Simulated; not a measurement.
# SnN$_{3}$H$_{6}$Cl: molecular dynamics (part 1 of 2)

The run: molecular dynamics of SnN$_{3}$H$_{6}$Cl, SMILES [NH2][Sn]([NH2])([NH2])[Cl]. Method and program: RKS revPBE/def2-SVP.

The geometry comes from this level: PBE0-D4/def2-TZVP. Figures and captions count atoms from 1; the log counts them from 0 in places.

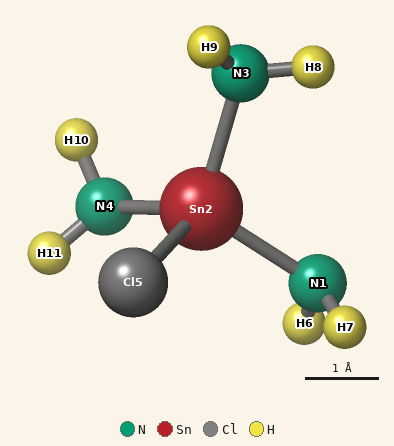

*The starting structure (ball-and-stick view, seen at a tilt; atoms are numbered from 1 in the order of the input). Sticks mark near contacts.*

Bond lengths as drawn: Cl–Sn 2.35 Å, H–N 1.01 Å and N–Sn 2.01 Å.

**Summary**

| quantity | value |
| --- | --- |
| outcome | finished |
| mean temperature over the second half | 230 K |
| trajectory | 30 steps, 15 fs |
| ensemble | nvt_nose_hoover |
| temperature in the input | 300 K |
| time step | 0.5 fs |
| potential energy (last step) | −22913.3466 eV |
| SCF solution under orbital rotations (last step) | stable |
| largest force (length of the vector) (last step) | 1.322 eV/Å |
| dipole moment (last step) | 0.56 D |
| hardware | 4 threads of Arm Neoverse V2, 23 GiB of memory available, shared host |
| wall time | 36 s (CPU time 2.2 min) |
| peak memory | 0.17 GiB |

**Notes**

So short a trajectory is not equilibrated.

**Input file**
```yaml
crystal:
  periodic: [false, false, false]
  atoms:
    - {symbol: N, position_ang: [-1.645319, 0.994035, -0.146541]}
    - {symbol: Sn, position_ang: [0.174974, 0.173227, 0.041417]}
    - {symbol: N, position_ang: [0.162130, -1.108104, 1.584289]}
    - {symbol: N, position_ang: [0.625296, -0.823266, -1.639967]}
    - {symbol: Cl, position_ang: [1.775014, 1.859060, 0.418089]}
    - {symbol: H, position_ang: [-1.955016, 1.013283, -1.110375]}
    - {symbol: H, position_ang: [-1.706936, 1.933491, 0.224311]}
    - {symbol: H, position_ang: [-0.642267, -0.972256, 2.184021]}
    - {symbol: H, position_ang: [0.995181, -1.062216, 2.156803]}
    - {symbol: H, position_ang: [1.015983, -1.737119, -1.446276]}
    - {symbol: H, position_ang: [1.266459, -0.327035, -2.245472]}
basis:
  gaussian: {orbitals: def2-SVP}
hamiltonian: {xc: {name: revPBE}}
md: {timestep: 0.5 fs, n_steps: 30, ensemble: nvt_nose_hoover, temperature: 300, initial_velocities: maxwell_boltzmann, seed: 696}
```

Launched with:
```bash
dft run in.yaml --threads 4 --pin off --events-out ev --progress --plain --max-ram 11315MiB
```

**Output**
```
Functional definition: revPBE
  name "revPBE"
  cite "Zhang & Yang, Phys. Rev. Lett. 80, 890 (1998) doi:10.1103/PhysRevLett.80.890"
  cite "Perdew, Burke & Ernzerhof, Phys. Rev. Lett. 77, 3865 (1996) doi:10.1103/PhysRevLett.77.3865"
  parameter kappa = 1.245
  parameter beta = 0.06672455060314922
  exchange = pbe_x(kappa = kappa, mu = beta*pi^2/3)
  correlation = pbe_c(beta = beta)
1350 factors; their error is unknown
mean field evaluation 1: about -22891.4631 eV, gradient 1.0e2 eV
mean field evaluation 2: about -22801.9342 eV, gradient 2.0e2 eV
mean field evaluation 4: about -22912.8205 eV, gradient 1.5e1 eV
mean field evaluation 8: about -22913.4904 eV, gradient 1.6e-1 eV
mean field evaluation 16: about -22913.4348 eV, gradient 1.5e-3 eV
mean field -22913.43476410 eV, -842.0531962968 hartree, gradient 5.4e-5 eV, S^2 0.000000; 0 other end points of the search recorded, 0 dependent functions left out
the calculation of the forces begins
reference -22913.43481740 eV, -842.0531982555 hartree; 33, 33 occupied and 83, 83 virtual orbitals, 1350 factors
md step     0: t =     0.00 fs  T =   300.0 K  F+E_penalty+E_count = -22913.43476410 eV  E_kin = 0.349002 eV  conserved = -22913.08576210 eV  (28 SCF iters)
these checks for a lower state are left out or cut short: starts, cluster_reference, orbital_swaps, neighbouring_geometries, increment
1350 factors; their error is unknown
mean field -22913.43026811 eV, -842.0530310723 hartree, gradient 2.5e-5 eV, S^2 0.000000; 0 other end points of the search recorded, 0 dependent functions left out
the calculation of the forces begins
reference -22913.43032150 eV, -842.0530330343 hartree; 33, 33 occupied and 83, 83 virtual orbitals, 1350 factors
md step     1: t =     0.50 fs  T =   296.3 K  F+E_penalty+E_count = -22913.43026811 eV  E_kin = 0.344647 eV  conserved = -22913.08562160 eV  (29 SCF iters)
[... from here on the SCF iterations and repeated set-up lines of each step are left out, up to the last step ...]
md step     2: t =     1.00 fs  T =   281.8 K  F+E_penalty+E_count = -22913.41304955 eV  E_kin = 0.327851 eV  conserved = -22913.08519845 eV  (29 SCF iters)
md step     3: t =     1.50 fs  T =   261.7 K  F+E_penalty+E_count = -22913.38922467 eV  E_kin = 0.304463 eV  conserved = -22913.08476368 eV  (30 SCF iters)
md step     4: t =     2.00 fs  T =   241.4 K  F+E_penalty+E_count = -22913.36533518 eV  E_kin = 0.280836 eV  conserved = -22913.08450367 eV  (31 SCF iters)
md step     5: t =     2.50 fs  T =   224.4 K  F+E_penalty+E_count = -22913.34548523 eV  E_kin = 0.261063 eV  conserved = -22913.08443261 eV  (31 SCF iters)
md step     6: t =     3.00 fs  T =   211.9 K  F+E_penalty+E_count = -22913.33094506 eV  E_kin = 0.246504 eV  conserved = -22913.08445896 eV  (32 SCF iters)
md step     7: t =     3.50 fs  T =   203.6 K  F+E_penalty+E_count = -22913.32137530 eV  E_kin = 0.236900 eV  conserved = -22913.08450460 eV  (32 SCF iters)
md step     8: t =     4.00 fs  T =   199.0 K  F+E_penalty+E_count = -22913.31597621 eV  E_kin = 0.231457 eV  conserved = -22913.08456359 eV  (31 SCF iters)
md step     9: t =     4.50 fs  T =   196.9 K  F+E_penalty+E_count = -22913.31366999 eV  E_kin = 0.229062 eV  conserved = -22913.08467132 eV  (30 SCF iters)
md step    10: t =     5.00 fs  T =   196.0 K  F+E_penalty+E_count = -22913.31271320 eV  E_kin = 0.227966 eV  conserved = -22913.08483263 eV  (30 SCF iters)
md step    11: t =     5.50 fs  T =   194.2 K  F+E_penalty+E_count = -22913.31074668 eV  E_kin = 0.225883 eV  conserved = -22913.08497533 eV  (30 SCF iters)
md step    12: t =     6.00 fs  T =   190.1 K  F+E_penalty+E_count = -22913.30592928 eV  E_kin = 0.221097 eV  conserved = -22913.08497266 eV  (31 SCF iters)
md step    13: t =     6.50 fs  T =   184.1 K  F+E_penalty+E_count = -22913.29876739 eV  E_kin = 0.214197 eV  conserved = -22913.08474360 eV  (31 SCF iters)
md step    14: t =     7.00 fs  T =   179.6 K  F+E_penalty+E_count = -22913.29313803 eV  E_kin = 0.208974 eV  conserved = -22913.08437314 eV  (31 SCF iters)
md step    15: t =     7.50 fs  T =   181.3 K  F+E_penalty+E_count = -22913.29483657 eV  E_kin = 0.210967 eV  conserved = -22913.08411855 eV  (31 SCF iters)
md step    16: t =     8.00 fs  T =   192.4 K  F+E_penalty+E_count = -22913.30770907 eV  E_kin = 0.223781 eV  conserved = -22913.08422362 eV  (31 SCF iters)
md step    17: t =     8.50 fs  T =   211.3 K  F+E_penalty+E_count = -22913.33011925 eV  E_kin = 0.245783 eV  conserved = -22913.08468451 eV  (31 SCF iters)
md step    18: t =     9.00 fs  T =   232.3 K  F+E_penalty+E_count = -22913.35505447 eV  E_kin = 0.270237 eV  conserved = -22913.08522872 eV  (29 SCF iters)
md step    19: t =     9.50 fs  T =   248.5 K  F+E_penalty+E_count = -22913.37414034 eV  E_kin = 0.289083 eV  conserved = -22913.08554004 eV  (30 SCF iters)
md step    20: t =    10.00 fs  T =   255.7 K  F+E_penalty+E_count = -22913.38236579 eV  E_kin = 0.297437 eV  conserved = -22913.08548813 eV  (31 SCF iters)
md step    21: t =    10.50 fs  T =   254.1 K  F+E_penalty+E_count = -22913.38014697 eV  E_kin = 0.295611 eV  conserved = -22913.08517521 eV  (32 SCF iters)
md step    22: t =    11.00 fs  T =   247.4 K  F+E_penalty+E_count = -22913.37192870 eV  E_kin = 0.287829 eV  conserved = -22913.08482081 eV  (31 SCF iters)
md step    23: t =    11.50 fs  T =   240.0 K  F+E_penalty+E_count = -22913.36294939 eV  E_kin = 0.279148 eV  conserved = -22913.08460372 eV  (31 SCF iters)
md step    24: t =    12.00 fs  T =   234.5 K  F+E_penalty+E_count = -22913.35652303 eV  E_kin = 0.272841 eV  conserved = -22913.08456648 eV  (30 SCF iters)
md step    25: t =    12.50 fs  T =   231.8 K  F+E_penalty+E_count = -22913.35329327 eV  E_kin = 0.269627 eV  conserved = -22913.08463461 eV  (32 SCF iters)
md step    26: t =    13.00 fs  T =   230.9 K  F+E_penalty+E_count = -22913.35223217 eV  E_kin = 0.268572 eV  conserved = -22913.08471409 eV  (32 SCF iters)
md step    27: t =    13.50 fs  T =   230.7 K  F+E_penalty+E_count = -22913.35200946 eV  E_kin = 0.268384 eV  conserved = -22913.08476888 eV  (31 SCF iters)
md step    28: t =    14.00 fs  T =   230.4 K  F+E_penalty+E_count = -22913.35159865 eV  E_kin = 0.268014 eV  conserved = -22913.08482000 eV  (32 SCF iters)
md step    29: t =    14.50 fs  T =   229.1 K  F+E_penalty+E_count = -22913.35008955 eV  E_kin = 0.266533 eV  conserved = -22913.08488684 eV  (32 SCF iters)
these checks for a lower state are left out or cut short: starts, cluster_reference, orbital_swaps, neighbouring_geometries, increment
1350 factors; their error is unknown
mean field -22913.34650080 eV, -842.0499526803 hartree, gradient 8.5e-6 eV, S^2 0.000000; 0 other end points of the search recorded, 0 dependent functions left out
the calculation of the forces begins
reference -22913.34655467 eV, -842.0499546601 hartree; 33, 33 occupied and 83, 83 virtual orbitals, 1350 factors
1350 factors; their error is unknown
mean field evaluation 256: about -22912.6677 eV, gradient 1.6e1 eV
mean field -22913.34650080 eV, -842.0499526803 hartree, gradient 1.0e-5 eV, S^2 0.000000; 1 other end points of the search recorded, 0 dependent functions left out
the calculation of the forces begins
reference -22913.34655467 eV, -842.0499546601 hartree; 33, 33 occupied and 83, 83 virtual orbitals, 1350 factors
md step    30: t =    15.00 fs  T =   226.1 K  F+E_penalty+E_count = -22913.34650080 eV  E_kin = 0.262992 eV  conserved = -22913.08493683 eV  (31 SCF iters)
```

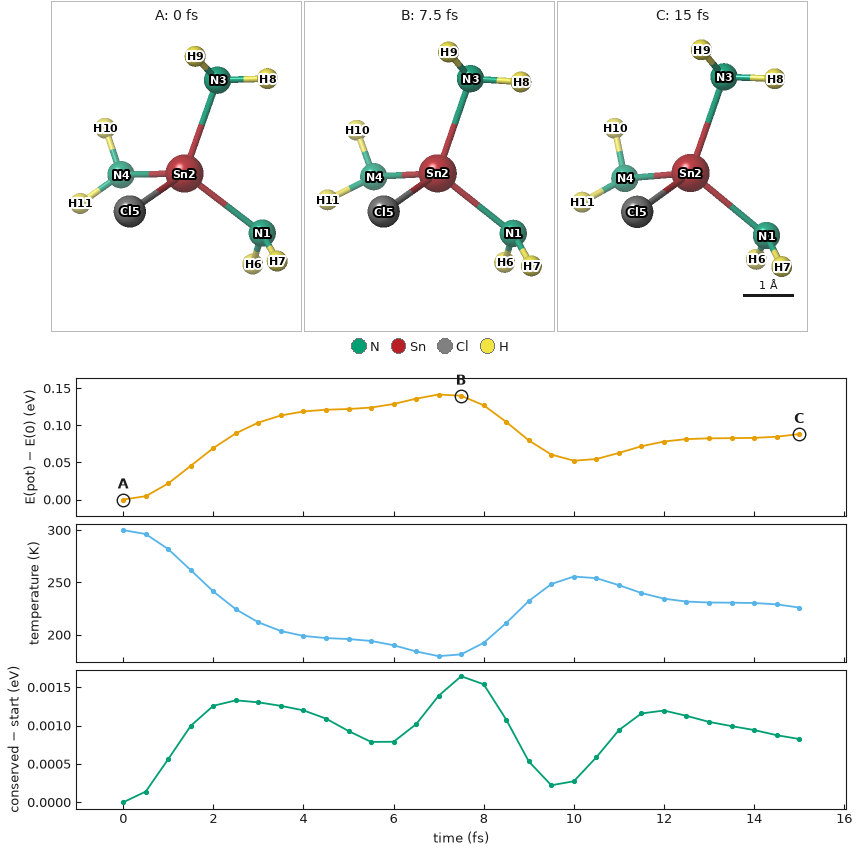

*Frames of the molecular dynamics (ball-and-stick, seen at a tilt) above the curves, on which the letters mark them.*

The trajectory kept here has 31 frames over 15 fs. The temperature starts at 300 K, ranges from 180 to 300 K and averages 230 K over the second half. The potential energy ends 0.088 eV above its first value. The conserved quantity stays within 0.0016 eV. After an unweighted best fit of the last frame on the first, the root-mean-square displacement is 0.12 Å.

```
Total energy: -22913.34655467 eV, -842.0499546601 hartree
Atom 0 at    -1.609236     1.053679    -0.175522 Å, force    -0.895543     0.183078    -0.139221 eV/Å
Atom 1 at     0.175884     0.165721     0.046586 Å, force     0.432430    -0.774949    -0.148505 eV/Å
Atom 2 at     0.187216    -1.122684     1.663989 Å, force    -0.876461    -0.026503     0.751074 eV/Å
Atom 3 at     0.598645    -0.837652    -1.774568 Å, force     0.404946     0.777740     0.504149 eV/Å
Atom 4 at     1.753022     1.870954     0.427842 Å, force     0.678001     0.614170     0.098674 eV/Å
Atom 5 at    -1.926807     0.879538    -1.151192 Å, force    -0.029059     0.614182     0.559619 eV/Å
Atom 6 at    -1.693739     2.038250     0.156751 Å, force     0.043570    -0.655618    -0.592094 eV/Å
Atom 7 at    -0.593815    -0.851992     2.319564 Å, force     0.601354    -0.226482    -0.638677 eV/Å
Atom 8 at     1.031733    -1.140281     2.258747 Å, force     0.042525     0.193417    -0.350531 eV/Å
Atom 9 at     0.929833    -1.769381    -1.446003 Å, force     0.295390     0.355092    -0.431508 eV/Å
Atom 10 at     1.412766    -0.268651    -2.161024 Å, force    -0.697154    -1.054127     0.387021 eV/Å
Dipole moment:    -0.057052    -0.077510     0.067349 e Å
```

**Trajectory as extended XYZ (Å, eV, eV/Å), 31 frames, from step=0 to step=30**
```
11
Properties=species:S:1:pos:R:3:forces:R:3 step=0 time_fs=0.0 energy=-22913.43476 temperature=300.0
N    -1.6453    0.9940   -0.1465   -0.6683  -0.3039   0.3113
Sn    0.1750    0.1732    0.0414    0.1446   0.1524   0.0346
N     0.1621   -1.1081    1.5843   -0.0621  -0.7921  -0.0701
N     0.6253   -0.8233   -1.6400   -0.5331  -0.2342  -0.5450
Cl    1.7750    1.8591    0.4181    0.6142   0.6470   0.1449
H    -1.9550    1.0133   -1.1104   -0.2034   0.0341  -0.6461
H    -1.7069    1.9335    0.2243   -0.0360   0.6328   0.2358
H    -0.6423   -0.9723    2.1840   -0.5266   0.1009   0.4168
H     0.9952   -1.0622    2.1568    0.5516   0.0412   0.3901
H     1.0160   -1.7371   -1.4463    0.2812  -0.6040   0.1249
H     1.2665   -0.3270   -2.2455    0.4379   0.3259  -0.3970
11
Properties=species:S:1:pos:R:3:forces:R:3 step=1 time_fs=0.5 energy=-22913.43027 temperature=296.3
N    -1.6403    0.9949   -0.1467   -0.7639  -0.2840   0.2681
Sn    0.1748    0.1731    0.0416    0.2504   0.1161   0.0352
N     0.1630   -1.1073    1.5860    0.4260  -0.7729   0.2582
N     0.6236   -0.8217   -1.6433   -0.6096  -0.8138  -0.2472
Cl    1.7736    1.8588    0.4183    0.6277   0.6575   0.1448
H    -1.9537    1.0129   -1.1088   -0.2083  -0.0182  -0.6837
H    -1.7148    1.9359    0.2148   -0.0013   0.6667   0.3041
H    -0.6457   -0.9658    2.1801   -0.4603   0.0902   0.4401
H     1.0095   -1.0701    2.1663   -0.0346   0.0388   0.0247
H     1.0237   -1.7414   -1.4515    0.0808  -0.2929   0.1128
H     1.2716   -0.3401   -2.2385    0.6929   0.6125  -0.6570
11
Properties=species:S:1:pos:R:3:forces:R:3 step=2 time_fs=1.0 energy=-22913.41305 temperature=281.8
N    -1.6354    0.9958   -0.1469   -0.8926  -0.1840   0.1878
Sn    0.1745    0.1729    0.0417    0.3582   0.0801   0.0367
N     0.1639   -1.1065    1.5877    0.8027  -0.7563   0.5905
N     0.6218   -0.8202   -1.6467   -0.6103  -1.3253  -0.0321
Cl    1.7722    1.8585    0.4185    0.6410   0.6678   0.1447
H    -1.9529    1.0126   -1.1088   -0.1874  -0.0673  -0.6463
H    -1.7226    1.9398    0.2060    0.0396   0.6175   0.3350
H    -0.6502   -0.9592    2.1772   -0.3355   0.0690   0.4210
H     1.0238   -1.0780    2.1759   -0.5675   0.0498  -0.3032
H     1.0317   -1.7463   -1.4564   -0.1222   0.0229   0.0986
H     1.2784   -0.3518   -2.2331    0.8740   0.8257  -0.8327
11
Properties=species:S:1:pos:R:3:forces:R:3 step=3 time_fs=1.5 energy=-22913.38922 temperature=261.7
N    -1.6306    0.9966   -0.1470   -1.0532  -0.0113   0.0737
Sn    0.1743    0.1727    0.0419    0.4665   0.0436   0.0396
N     0.1650   -1.1060    1.5896    1.0384  -0.7389   0.8927
N     0.6199   -0.8190   -1.6500   -0.5083  -1.7068   0.0613
Cl    1.7709    1.8583    0.4187    0.6539   0.6777   0.1448
H    -1.9525    1.0120   -1.1104   -0.1429  -0.1114  -0.5404
H    -1.7303    1.9453    0.1980    0.0881   0.4908   0.3318
H    -0.6556   -0.9524    2.1754   -0.1650   0.0379   0.3666
H     1.0367   -1.0857    2.1847   -1.0040   0.0717  -0.5671
H     1.0393   -1.7512   -1.4612   -0.3101   0.3073   0.0880
H     1.2872   -0.3615   -2.2297    0.9367   0.9394  -0.8910
11
Properties=species:S:1:pos:R:3:forces:R:3 step=4 time_fs=2.0 energy=-22913.36533 temperature=241.4
N    -1.6261    0.9974   -0.1471   -1.2391   0.2155  -0.0662
Sn    0.1741    0.1726    0.0421    0.5733   0.0055   0.0442
N     0.1662   -1.1055    1.5916    1.1320  -0.7175   1.1412
N     0.6179   -0.8180   -1.6534   -0.2938  -1.9273   0.0198
Cl    1.7696    1.8582    0.4189    0.6663   0.6870   0.1451
H    -1.9525    1.0112   -1.1133   -0.0799  -0.1492  -0.3817
H    -1.7378    1.9519    0.1908    0.1439   0.3042   0.3022
H    -0.6613   -0.9455    2.1744    0.0329  -0.0012   0.2883
H     1.0472   -1.0932    2.1922   -1.3243   0.1002  -0.7557
H     1.0462   -1.7553   -1.4657   -0.4698   0.5357   0.0841
H     1.2984   -0.3689   -2.2284    0.8584   0.9471  -0.8213
11
Properties=species:S:1:pos:R:3:forces:R:3 step=5 time_fs=2.5 energy=-22913.34549 temperature=224.4
N    -1.6217    0.9982   -0.1472   -1.4389   0.4704  -0.2205
Sn    0.1740    0.1724    0.0422    0.6767  -0.0350   0.0503
N     0.1677   -1.1052    1.5937    1.0985  -0.6900   1.3199
N     0.6158   -0.8174   -1.6567    0.0176  -1.9870  -0.1403
Cl    1.7683    1.8581    0.4191    0.6779   0.6956   0.1454
H    -1.9526    1.0100   -1.1171   -0.0062  -0.1799  -0.1916
H    -1.7450    1.9593    0.1844    0.2049   0.0827   0.2564
H    -0.6670   -0.9386    2.1741    0.2377  -0.0452   0.1992
H     1.0546   -1.1005    2.1979   -1.5223   0.1311  -0.8664
H     1.0520   -1.7582   -1.4700   -0.5931   0.6945   0.0882
H     1.3115   -0.3740   -2.2290    0.6472   0.8629  -0.6405
11
Properties=species:S:1:pos:R:3:forces:R:3 step=6 time_fs=3.0 energy=-22913.33095 temperature=211.9
N    -1.6176    0.9991   -0.1474   -1.6390   0.7254  -0.3763
Sn    0.1738    0.1723    0.0424    0.7745  -0.0788   0.0572
N     0.1693   -1.1050    1.5962    0.9577  -0.6555   1.4164
N     0.6138   -0.8171   -1.6601    0.3868  -1.9079  -0.3811
Cl    1.7671    1.8580    0.4194    0.6886   0.7032   0.1458
H    -1.9528    1.0084   -1.1213    0.0700  -0.2032   0.0068
H    -1.7516    1.9668    0.1785    0.2673  -0.1463   0.2046
H    -0.6721   -0.9319    2.1742    0.4297  -0.0906   0.1117
H     1.0583   -1.1075    2.2015   -1.5978   0.1607  -0.9000
H     1.0564   -1.7594   -1.4740   -0.6758   0.7773   0.1005
H     1.3262   -0.3771   -2.2313    0.3379   0.7156  -0.3857
11
Properties=species:S:1:pos:R:3:forces:R:3 step=7 time_fs=3.5 energy=-22913.32137 temperature=203.6
N    -1.6138    1.0002   -0.1476   -1.8252   0.9551  -0.5213
Sn    0.1736    0.1721    0.0426    0.8645  -0.1263   0.0641
N     0.1711   -1.1049    1.5988    0.7267  -0.6138   1.4208
N     0.6118   -0.8172   -1.6636    0.7639  -1.7211  -0.6564
Cl    1.7660    1.8580    0.4196    0.6982   0.7097   0.1463
H    -1.9528    1.0063   -1.1255    0.1406  -0.2192   0.1924
H    -1.7577    1.9740    0.1731    0.3269  -0.3575   0.1557
H    -0.6761   -0.9253    2.1747    0.5923  -0.1340   0.0362
H     1.0582   -1.1141    2.2030   -1.5512   0.1859  -0.8573
H     1.0591   -1.7587   -1.4779   -0.7160   0.7828   0.1208
H     1.3418   -0.3785   -2.2344   -0.0205   0.5383  -0.1014
11
Properties=species:S:1:pos:R:3:forces:R:3 step=8 time_fs=4.0 energy=-22913.31598 temperature=199.0
N    -1.6103    1.0014   -0.1479   -1.9846   1.1395  -0.6450
Sn    0.1735    0.1719    0.0428    0.9448  -0.1778   0.0699
N     0.1730   -1.1049    1.6017    0.4178  -0.5657   1.3250
N     0.6099   -0.8175   -1.6671    1.1013  -1.4558  -0.9249
Cl    1.7649    1.8580    0.4199    0.7065   0.7150   0.1467
H    -1.9525    1.0037   -1.1293    0.1989  -0.2285   0.3478
H    -1.7629    1.9804    0.1681    0.3792  -0.5307   0.1164
H    -0.6787   -0.9191    2.1752    0.7126  -0.1722  -0.0193
H     1.0543   -1.1203    2.2024   -1.3822   0.2042  -0.7382
H     1.0601   -1.7562   -1.4815   -0.7138   0.7125   0.1487
H     1.3573   -0.3786   -2.2378   -0.3804   0.3596   0.1729
```
